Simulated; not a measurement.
**NH₃+ (doublet): one geometry, many settings at distance N1–H2 = 0.818 Å**

What do other methods and options give for NH₃+ (doublet) at this geometry, and how long do they take?

Computed with an electronic-structure code, Gaussian basis. Level: the settings change from run to run.

14 further runs of the same task are left out: 8 that didn't finish, 6 set aside as unsound or not needed.

**1. The system**

The geometry derives from a PBE0/def2-TZVP stationary point (not a proven minimum). One bond is set to the value named and the two fragments are kept rigid.

4 atoms, charge 1, spin multiplicity 2.

Atoms are counted from 1 here; the program's logs count them from 0.

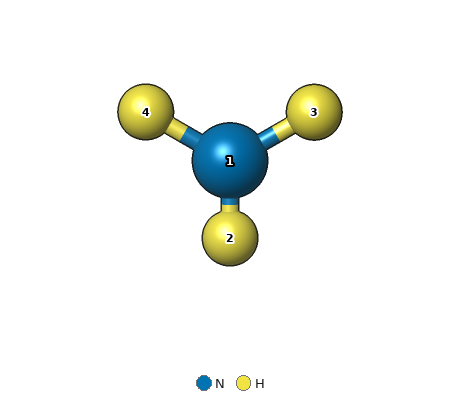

The geometry (nitrogen blue, hydrogen yellow); atoms are numbered from 1 in the order of the file.

**2. CCSD/def2-mTZVP**

in.yaml reads:

```yaml
crystal:
  periodic: [false, false, false]
  atoms:
    - {symbol: N, position_ang: [0.012198, 0.000164, -0.000001]}
    - {symbol: H, position_ang: [0.830124, 0.011151, -0.000057]}
    - {symbol: H, position_ang: [-0.511726, 0.880109, -0.002763]}
    - {symbol: H, position_ang: [-0.487900, -0.893538, 0.002831]}
basis:
  gaussian: {orbitals: def2-mTZVP}
total_charge: 1
magnetization: {spin_polarized: true, initial_magnetization: 1}
hamiltonian: {xc: {name: r2SCAN}}
correlation: {method: ccsd, electrons: valence, diis_vectors: 4}
scf: {lower_state_search: light}
output: {forces: true}
```

On the command line:

```bash
$ dft run in.yaml --threads 1 --pin off --events-out ev --progress --plain --max-ram 2393MiB
```

Output, cut to the lines that bear on the results:

```text
Functional definition: r2SCAN
  name "r2SCAN"
  cite "Furness, Kaplan, Ning, Perdew & Sun, J. Phys. Chem. Lett. 11, 8208 (2020) doi:10.1021/acs.jpclett.0c02405"
  cite "Furness, Kaplan, Ning, Perdew & Sun, J. Phys. Chem. Lett. 11, 9248 (2020) doi:10.1021/acs.jpclett.0c03077"
  parent r2scan
[...]
264 factors; integrals over basis functions are off by at most 1.1e-3 eV
[...]
mean field -1527.07053921 eV, -56.1188072305 hartree, gradient 3.7e-6 eV, S^2 0.754943; 0 other end points of the search recorded, 0 dependent functions left out
1 core orbitals not correlated: weight in the atoms' cores, before any rotation towards them, 1.000 or more for the frozen orbitals, at most 0.000 for the correlated occupied ones
reference -1519.51787604 eV, -55.8412519784 hartree; 4, 3 occupied and 23, 24 virtual orbitals, 264 factors
second order -3.71724381 eV of doubles, -0.06427058 eV of singles
cycle   1  -4.10266821 eV  change   -3.2e-1 eV  update   3.1e-2
[...]
cycle   9  -4.22351948 eV  change    4.5e-6 eV  update   2.7e-6
[...]
Total energy: -1523.74139552 eV, -55.9964634563 hartree
Atom 0 at     0.012198     0.000164    -0.000001 Å, force   -17.640388    -0.236967     0.001207 eV/Å
Atom 1 at     0.830124     0.011151    -0.000057 Å, force    17.882415     0.240219    -0.001224 eV/Å
Atom 2 at    -0.511726     0.880109    -0.002763 Å, force    -0.121639     0.044962    -0.000139 eV/Å
Atom 3 at    -0.487900    -0.893538     0.002831 Å, force    -0.120387    -0.048213     0.000155 eV/Å
Dipole moment:    -0.061557    -0.000827     0.000004 e Å
```

Wall time 2 s (1 thread of Arm Neoverse V1, shared host).

From the report: ⟨S²⟩ of the determinant 0.755 (pure doublet: 0.75); correlation -4.2235 eV; T1 0.005; largest double amplitude 0.03. The orbitals are Kohn-Sham ones, so correlation energy and T1 don't compare with those on Hartree-Fock orbitals.

**3. MRCISD+Q(relaxed)(5,4)/6-31G**

in.yaml reads:

```yaml
crystal:
  periodic: [false, false, false]
  atoms:
    - {symbol: N, position_ang: [0.012198, 0.000164, -0.000001]}
    - {symbol: H, position_ang: [0.830124, 0.011151, -0.000057]}
    - {symbol: H, position_ang: [-0.511726, 0.880109, -0.002763]}
    - {symbol: H, position_ang: [-0.487900, -0.893538, 0.002831]}
basis:
  gaussian: {orbitals: 6-31G}
total_charge: 1
magnetization: {spin_polarized: false, initial_magnetization: 1}
correlation: {method: fic_mrcisd_q_relaxed, electrons: outside_noble_gas, active_space: {window: {electrons: 5, orbitals: 4}, states: [{multiplicity: 2, weights: [1, 0.5, 1]}], root: 2}}
scf: {lower_state_search: full}
```

Same command.

Output, cut to the lines that bear on the results:

```text
Functional definition: HF
  name "HF"
  cite "Fock, Z. Phys. 61, 126 (1930) doi:10.1007/BF01340294"
  parent pbe
[...]
337 factors; integrals over basis functions are off by at most 2.1e-7 eV
[...]
mean field -1518.55571399 eV, -55.8058931750 hartree, gradient 1.2e-6 eV, S^2 0.750000; 3 other end points of the search recorded, 0 dependent functions left out
reference -1518.55571399 eV, -55.8058931750 hartree; 5, 4 occupied and 10, 11 virtual orbitals, 337 factors
state -1518.94321764 eV, -55.8201336716 hartree
state -1511.27921364 eV, -55.5384867194 hartree
state -1510.19638803 eV, -55.4986936122 hartree
contracted CI cycle   1: correlation 0.00000000 eV, 0.0000000000 hartree, residual 1.37e1 eV
contracted CI cycle   2: correlation -2.15933993 eV, -0.0793542789 hartree, residual 2.81e0 eV
contracted CI cycle   3: correlation -2.26516489 eV, -0.0832432743 hartree, residual 7.82e-1 eV
[...]
contracted CI cycle  16: correlation -2.35379694 eV, -0.0865004421 hartree, residual 1.13e-2 eV
contracted CI cycle  17: correlation -2.35380233 eV, -0.0865006403 hartree, residual 1.20e-2 eV
contracted CI cycle  18: correlation -2.35380921 eV, -0.0865008929 hartree, residual 1.65e-2 eV
contracted CI cycle  19: correlation -2.35377832 eV, -0.0864997578 hartree, residual 4.55e-2 eV
contracted CI cycle  20: correlation -2.35379232 eV, -0.0865002723 hartree, residual 7.67e-3 eV
contracted CI cycle  21: correlation -2.35379367 eV, -0.0865003220 hartree, residual 3.78e-3 eV
contracted CI cycle  22: correlation -2.35379393 eV, -0.0865003314 hartree, residual 1.55e-3 eV
contracted CI cycle  23: correlation -2.35379398 eV, -0.0865003333 hartree, residual 1.07e-3 eV
contracted CI cycle  24: correlation -2.35379400 eV, -0.0865003341 hartree, residual 5.96e-4 eV
state -1510.19638803 eV, -55.4986936122 hartree; corrected -1512.63363373 eV, -55.5882607395 hartree
Total energy: -1512.63363373 eV, -55.5882607395 hartree
```

It took 0.69 s on 1 thread of Arm Neoverse V1, shared host.

From the report: 12 determinants; active occupations (of the averaged states) 1.79, 1.60, 1.60, 0.01.

**4. MRCISD+Q(relaxed)(7,7)/def2-SVP**

in.yaml reads:

```yaml
crystal:
  periodic: [false, false, false]
  atoms:
    - {symbol: N, position_ang: [0.012198, 0.000164, -0.000001]}
    - {symbol: H, position_ang: [0.830124, 0.011151, -0.000057]}
    - {symbol: H, position_ang: [-0.511726, 0.880109, -0.002763]}
    - {symbol: H, position_ang: [-0.487900, -0.893538, 0.002831]}
basis:
  gaussian: {orbitals: def2-SVP}
total_charge: 1
magnetization: {spin_polarized: false, initial_magnetization: 1}
correlation: {method: fic_mrcisd_q_relaxed, electrons: valence, active_space: {window: {electrons: 7, orbitals: 7}, states: [{multiplicity: 2, weights: [1, 0.5, 0.5, 1]}, {multiplicity: 4, weights: [1]}]}}
```

Launched as before.

Output:

```text
Functional definition: HF
  name "HF"
  cite "Fock, Z. Phys. 61, 126 (1930) doi:10.1007/BF01340294"
  parent pbe
  exchange = exact_x
  correlation = 0
523 factors; integrals over basis functions are off by at most 2.3e-7 eV
mean field evaluation 1: about -1516.0370 eV, gradient 3.0e1 eV
mean field evaluation 2: about -1516.0365 eV, gradient 3.0e1 eV
mean field evaluation 4: about -1517.8143 eV, gradient 1.5e0 eV
mean field evaluation 8: about -1517.8219 eV, gradient 6.8e-5 eV
mean field -1517.82187797 eV, -55.7789251988 hartree, gradient 9.2e-7 eV, S^2 0.750000; 0 other end points of the search recorded, 0 dependent functions left out
reference -1517.82187797 eV, -55.7789251988 hartree; 5, 4 occupied and 24, 25 virtual orbitals, 523 factors
state -1519.12115299 eV, -55.8266726751 hartree
state -1511.23083495 eV, -55.5367088353 hartree
state -1510.11845240 eV, -55.4958295307 hartree
state -1506.49442576 eV, -55.3626490080 hartree
contracted CI cycle   1: correlation 0.00000000 eV, 0.0000000000 hartree, residual 1.87e1 eV
contracted CI cycle   2: correlation -3.02266086 eV, -0.1110807379 hartree, residual 3.60e0 eV
contracted CI cycle   3: correlation -3.12386403 eV, -0.1147998856 hartree, residual 1.21e0 eV
contracted CI cycle   4: correlation -3.13657841 eV, -0.1152671305 hartree, residual 3.49e-1 eV
contracted CI cycle   5: correlation -3.13760347 eV, -0.1153048006 hartree, residual 9.48e-2 eV
contracted CI cycle   6: correlation -3.13769131 eV, -0.1153080287 hartree, residual 2.84e-2 eV
contracted CI cycle   7: correlation -3.13769950 eV, -0.1153083299 hartree, residual 9.29e-3 eV
contracted CI cycle   8: correlation -3.13770033 eV, -0.1153083604 hartree, residual 2.97e-3 eV
contracted CI cycle   9: correlation -3.13770040 eV, -0.1153083630 hartree, residual 7.67e-4 eV
state -1519.12115299 eV, -55.8266726751 hartree; corrected -1522.36160986 eV, -55.9457572686 hartree
contracted CI cycle   1: correlation 0.00000000 eV, 0.0000000000 hartree, residual 1.98e1 eV
contracted CI cycle   2: correlation -3.64711444 eV, -0.1340289836 hartree, residual 4.30e0 eV
contracted CI cycle   3: correlation -3.80589816 eV, -0.1398641778 hartree, residual 1.49e0 eV
contracted CI cycle   4: correlation -3.82617641 eV, -0.1406093894 hartree, residual 3.96e-1 eV
contracted CI cycle   5: correlation -3.82757983 eV, -0.1406609642 hartree, residual 1.07e-1 eV
contracted CI cycle   6: correlation -3.82769721 eV, -0.1406652780 hartree, residual 3.07e-2 eV
contracted CI cycle   7: correlation -3.82770609 eV, -0.1406656042 hartree, residual 9.44e-3 eV
contracted CI cycle   8: correlation -3.82770700 eV, -0.1406656376 hartree, residual 2.99e-3 eV
contracted CI cycle   9: correlation -3.82770709 eV, -0.1406656410 hartree, residual 9.81e-4 eV
state -1511.23083495 eV, -55.5367088353 hartree; corrected -1515.23598697 eV, -55.6838954573 hartree
contracted CI cycle   1: correlation -0.00000000 eV, -0.0000000000 hartree, residual 1.97e1 eV
contracted CI cycle   2: correlation -3.62336749 eV, -0.1331562993 hartree, residual 4.12e0 eV
contracted CI cycle   3: correlation -3.77102597 eV, -0.1385826484 hartree, residual 1.45e0 eV
contracted CI cycle   4: correlation -3.79104231 eV, -0.1393182354 hartree, residual 3.90e-1 eV
contracted CI cycle   5: correlation -3.79256931 eV, -0.1393743513 hartree, residual 1.32e-1 eV
contracted CI cycle   6: correlation -3.79277607 eV, -0.1393819499 hartree, residual 5.58e-2 eV
contracted CI cycle   7: correlation -3.79282217 eV, -0.1393836440 hartree, residual 2.93e-2 eV
contracted CI cycle   8: correlation -3.79283331 eV, -0.1393840534 hartree, residual 1.15e-2 eV
contracted CI cycle   9: correlation -3.79283484 eV, -0.1393841096 hartree, residual 4.18e-3 eV
contracted CI cycle  10: correlation -3.79283503 eV, -0.1393841165 hartree, residual 1.45e-3 eV
contracted CI cycle  11: correlation -3.79283506 eV, -0.1393841174 hartree, residual 5.61e-4 eV
state -1510.11845240 eV, -55.4958295307 hartree; corrected -1514.08181889 eV, -55.6414805628 hartree
contracted CI cycle   1: correlation -0.00000000 eV, -0.0000000000 hartree, residual 1.82e1 eV
contracted CI cycle   2: correlation -3.06155171 eV, -0.1125099503 hartree, residual 3.53e0 eV
contracted CI cycle   3: correlation -3.18150510 eV, -0.1169181558 hartree, residual 3.48e0 eV
contracted CI cycle   4: correlation -3.49403736 eV, -0.1284035045 hartree, residual 7.22e0 eV
contracted CI cycle   5: correlation -3.16107935 eV, -0.1161675233 hartree, residual 1.47e0 eV
contracted CI cycle   6: correlation -3.17564776 eV, -0.1167029026 hartree, residual 9.48e-1 eV
contracted CI cycle   7: correlation -3.23614017 eV, -0.1189259578 hartree, residual 5.41e0 eV
contracted CI cycle   8: correlation -3.17666801 eV, -0.1167403963 hartree, residual 9.77e-1 eV
contracted CI cycle   9: correlation -3.18245900 eV, -0.1169532112 hartree, residual 6.34e-1 eV
contracted CI cycle  10: correlation -3.19283642 eV, -0.1173345742 hartree, residual 1.46e0 eV
contracted CI cycle  11: correlation -3.18248107 eV, -0.1169540222 hartree, residual 5.39e-1 eV
contracted CI cycle  12: correlation -3.18571346 eV, -0.1170728104 hartree, residual 3.95e-1 eV
contracted CI cycle  13: correlation -3.18823116 eV, -0.1171653339 hartree, residual 3.31e-1 eV
contracted CI cycle  14: correlation -3.18037923 eV, -0.1168767811 hartree, residual 2.61e0 eV
contracted CI cycle  15: correlation -3.18734532 eV, -0.1171327801 hartree, residual 2.89e-1 eV
contracted CI cycle  16: correlation -3.18843711 eV, -0.1171729024 hartree, residual 2.20e-1 eV
contracted CI cycle  17: correlation -3.18892432 eV, -0.1171908072 hartree, residual 1.55e-1 eV
contracted CI cycle  18: correlation -3.18824197 eV, -0.1171657313 hartree, residual 2.58e-1 eV
contracted CI cycle  19: correlation -3.18862249 eV, -0.1171797150 hartree, residual 8.28e-2 eV
contracted CI cycle  20: correlation -3.18868785 eV, -0.1171821170 hartree, residual 8.71e-2 eV
contracted CI cycle  21: correlation -3.18854002 eV, -0.1171766846 hartree, residual 2.13e-1 eV
contracted CI cycle  22: correlation -3.18867487 eV, -0.1171816403 hartree, residual 4.47e-2 eV
contracted CI cycle  23: correlation -3.18868863 eV, -0.1171821456 hartree, residual 2.32e-2 eV
contracted CI cycle  24: correlation -3.18871797 eV, -0.1171832241 hartree, residual 9.84e-2 eV
contracted CI cycle  25: correlation -3.18868842 eV, -0.1171821379 hartree, residual 2.50e-2 eV
contracted CI cycle  26: correlation -3.18869142 eV, -0.1171822485 hartree, residual 1.19e-2 eV
contracted CI cycle  27: correlation -3.18869339 eV, -0.1171823208 hartree, residual 1.67e-2 eV
contracted CI cycle  28: correlation -3.18869119 eV, -0.1171822400 hartree, residual 1.14e-2 eV
contracted CI cycle  29: correlation -3.18869230 eV, -0.1171822808 hartree, residual 4.85e-3 eV
contracted CI cycle  30: correlation -3.18869261 eV, -0.1171822919 hartree, residual 2.63e-3 eV
contracted CI cycle  31: correlation -3.18869619 eV, -0.1171824238 hartree, residual 1.23e-1 eV
contracted CI cycle  32: correlation -3.18869253 eV, -0.1171822889 hartree, residual 2.74e-3 eV
contracted CI cycle  33: correlation -3.18869260 eV, -0.1171822918 hartree, residual 2.48e-3 eV
contracted CI cycle  34: correlation -3.18869267 eV, -0.1171822943 hartree, residual 2.53e-3 eV
contracted CI cycle  35: correlation -3.18869260 eV, -0.1171822916 hartree, residual 1.80e-3 eV
contracted CI cycle  36: correlation -3.18869263 eV, -0.1171822927 hartree, residual 1.26e-3 eV
contracted CI cycle  37: correlation -3.18869265 eV, -0.1171822934 hartree, residual 1.08e-3 eV
contracted CI cycle  38: correlation -3.18869262 eV, -0.1171822925 hartree, residual 2.72e-3 eV
contracted CI cycle  39: correlation -3.18869264 eV, -0.1171822932 hartree, residual 7.89e-4 eV
contracted CI cycle  40: correlation -3.18869265 eV, -0.1171822935 hartree, residual 4.56e-4 eV
state -1506.49442576 eV, -55.3626490080 hartree; corrected -1509.81681453 eV, -55.4847445435 hartree
state -1503.66000724 eV, -55.2584860486 hartree
contracted CI cycle   1: correlation 0.00000000 eV, 0.0000000000 hartree, residual 1.78e1 eV
contracted CI cycle   2: correlation -3.06556548 eV, -0.1126574534 hartree, residual 3.19e0 eV
contracted CI cycle   3: correlation -3.16210023 eV, -0.1162050402 hartree, residual 8.93e-1 eV
contracted CI cycle   4: correlation -3.17150458 eV, -0.1165506437 hartree, residual 3.23e-1 eV
contracted CI cycle   5: correlation -3.17359782 eV, -0.1166275688 hartree, residual 1.84e-1 eV
contracted CI cycle   6: correlation -3.17417804 eV, -0.1166488914 hartree, residual 9.48e-2 eV
contracted CI cycle   7: correlation -3.17428026 eV, -0.1166526480 hartree, residual 3.23e-2 eV
contracted CI cycle   8: correlation -3.17429251 eV, -0.1166530980 hartree, residual 1.17e-2 eV
contracted CI cycle   9: correlation -3.17429407 eV, -0.1166531555 hartree, residual 4.45e-3 eV
contracted CI cycle  10: correlation -3.17429434 eV, -0.1166531652 hartree, residual 1.79e-3 eV
contracted CI cycle  11: correlation -3.17429439 eV, -0.1166531671 hartree, residual 9.33e-4 eV
state -1503.66000724 eV, -55.2584860486 hartree; corrected -1506.96830657 eV, -55.3800638066 hartree
Total energy: -1513.45140847 eV, -55.6183134072 hartree
```

Wall time 8.5 s (1 thread of Arm Neoverse V1, shared host).

From the report: 321 determinants; active occupations (of the averaged states) 1.98, 1.85, 1.62, 1.02, 0.49, 0.03, 0.01.

**5. CCSDT(Q)/cc-pVDZ**

in.yaml reads:

```yaml
crystal:
  periodic: [false, false, false]
  atoms:
    - {symbol: N, position_ang: [0.012198, 0.000164, -0.000001]}
    - {symbol: H, position_ang: [0.830124, 0.011151, -0.000057]}
    - {symbol: H, position_ang: [-0.511726, 0.880109, -0.002763]}
    - {symbol: H, position_ang: [-0.487900, -0.893538, 0.002831]}
basis:
  gaussian: {orbitals: cc-pVDZ}
total_charge: 1
magnetization: {spin_polarized: false, initial_magnetization: 1}
hamiltonian: {xc: {name: PBE}}
correlation: {method: ccsdt_q, electrons: outside_noble_gas}
output: {forces: true}
```

Launched as before.

Output, cut to the lines that bear on the results:

```text
Functional definition: PBE
  name "PBE"
  cite "Perdew, Burke & Ernzerhof, Phys. Rev. Lett. 77, 3865 (1996) doi:10.1103/PhysRevLett.77.3865"
  parent pbe
[...]
519 factors; integrals over basis functions are off by at most 1.4e-7 eV
[...]
mean field -1525.26519551 eV, -56.0524620733 hartree, gradient 2.3e-6 eV, S^2 0.750000; 0 other end points of the search recorded, 0 dependent functions left out
[...]
1 core orbitals not correlated: weight in the atoms' cores, before any rotation towards them, 1.000 or more for the frozen orbitals, at most 0.000 for the correlated occupied ones
reference -1519.03433622 eV, -55.8234822175 hartree; 4, 3 occupied and 24, 25 virtual orbitals, 519 factors
second order -3.82989649 eV of doubles, -0.14535166 eV of singles
cycle   1  -4.36100083 eV  change   -3.9e-1 eV  update   3.5e-2
[...]
cycle  12  -4.54923220 eV  change    3.3e-7 eV  update   2.5e-7
perturbative correction -0.00365041 eV, -0.0001341502 hartree
[...]
Total energy: -1523.58721883 eV, -55.9907975675 hartree
Atom 0 at     0.012198     0.000164    -0.000001 Å, force   -18.441392    -0.247727     0.001262 eV/Å
Atom 1 at     0.830124     0.011151    -0.000057 Å, force    18.919568     0.254151    -0.001295 eV/Å
Atom 2 at    -0.511726     0.880109    -0.002763 Å, force    -0.242762     0.270331    -0.000846 eV/Å
Atom 3 at    -0.487900    -0.893538     0.002831 Å, force    -0.235413    -0.276755     0.000879 eV/Å
Dipole moment:    -0.068361    -0.000918     0.000005 e Å
```

Wall time 23 s (1 thread of Arm Neoverse V1, shared host); peak memory 0.39 GiB.

From the report: correlation -4.5529 eV; T1 0.014; largest double amplitude 0.03. The orbitals are Kohn-Sham ones, so correlation energy and T1 don't compare with those on Hartree-Fock orbitals.

**6. All runs side by side**

| level | correlated | functions | energy (eV) | time |
| --- | --- | --- | --- | --- |
| CCSD/def2-mTZVP (on r2SCAN orbitals) | valence | 28 | -1523.7414 | 2 s |
| MRCISD+Q(relaxed)(5,4)/6-31G (excited root 2 of an average) | outside noble gas | 15 | -1512.6336 | 0.69 s |
| MRCISD+Q(relaxed)(7,7)/def2-SVP (mean of several states) | valence | 29 | -1513.4514 | 8.5 s |
| CCSDT(Q)/cc-pVDZ (on PBE orbitals) | outside noble gas | 29 | -1523.5872 | 23 s |

**7. Summary of results**

| quantity | value |
| --- | --- |
| runs | 4 |
| quickest | MRCISD+Q(relaxed)(5,4)/6-31G (excited root 2 of an average), 0.69 s |
| slowest | CCSDT(Q)/cc-pVDZ (on PBE orbitals), 23 s |

What this shows: Total energies in different bases, with other cores or another treatment of relativity can't be set against each other. CCSDT(Q)/cc-pVDZ (on PBE orbitals) took 33 times as long as MRCISD+Q(relaxed)(5,4)/6-31G (excited root 2 of an average); the jobs differ in more than the method.
